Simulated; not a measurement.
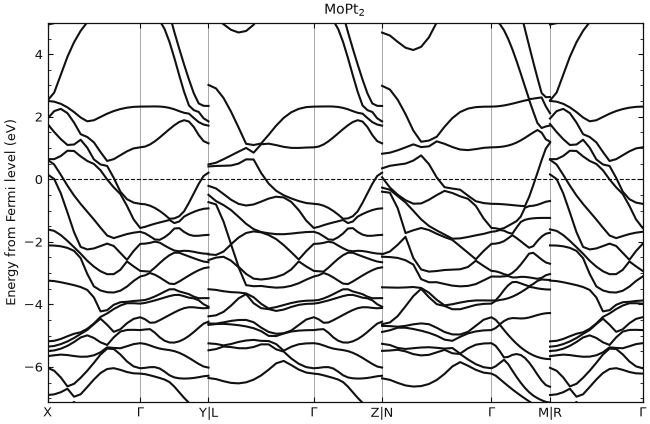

Band structure. Energies are counted from the Fermi level.

Structure: MoPt$_{2}$, space group C2/m (No. 12), 3 atoms in the primitive cell; a = 4.74 Å, b = 4.74 Å, c = 4.79 Å, α = 146.47°, β = 131.46°, γ = 59.34°.

Computed with an electronic-structure code: PBEsol, built-in PAW, no spin polarisation, no spin-orbit coupling, 10×10×10 k mesh, 420 eV cutoff, Fermi-Dirac smearing of 0.05 eV.

### Is there a gap at the Fermi level?

A metal: 4 bands cross the Fermi level along this path.

### Which levels at Γ lie nearest to the Fermi level?

At Γ the nearest levels lie 0.79 eV below and 1.02 eV above the Fermi level.

### On which lines of the path do bands cross the Fermi level?

Bands cross the Fermi level on every line of the path.

Spin-orbit coupling is left out, which matters for Pt. The PAW data sets were made with another functional. The k mesh is thin for a metal, so its Fermi level is uncertain by some hundredths of an eV. The cell is under a strain of +4 % (shear). The cell is at 12 GPa in this functional. In reduced coordinates of the cell that was run, X is (−0.5, 0, 0.5), Y is (0.5, 0, 0), L is (0, 0, 0.5), Z is (0, 0.5, −0.5), N is (−0.5, 0.5, 0), M is (0.5, 0.5, −0.5) and R is (0, 0.5, 0).

The PBEsol band structure behind this (3 atoms in its input) took 13 s of wall time on 2 threads of AMD EPYC 7R43 (Zen 3), with a peak memory of 0.61 GiB. Command: `dft run input.yaml --threads 2 --pin off --max-ram 5632MiB --backend cpu --events-out ev --progress --plain --runs-dir out`. The host was shared, so the time is rough. The program was a development build.
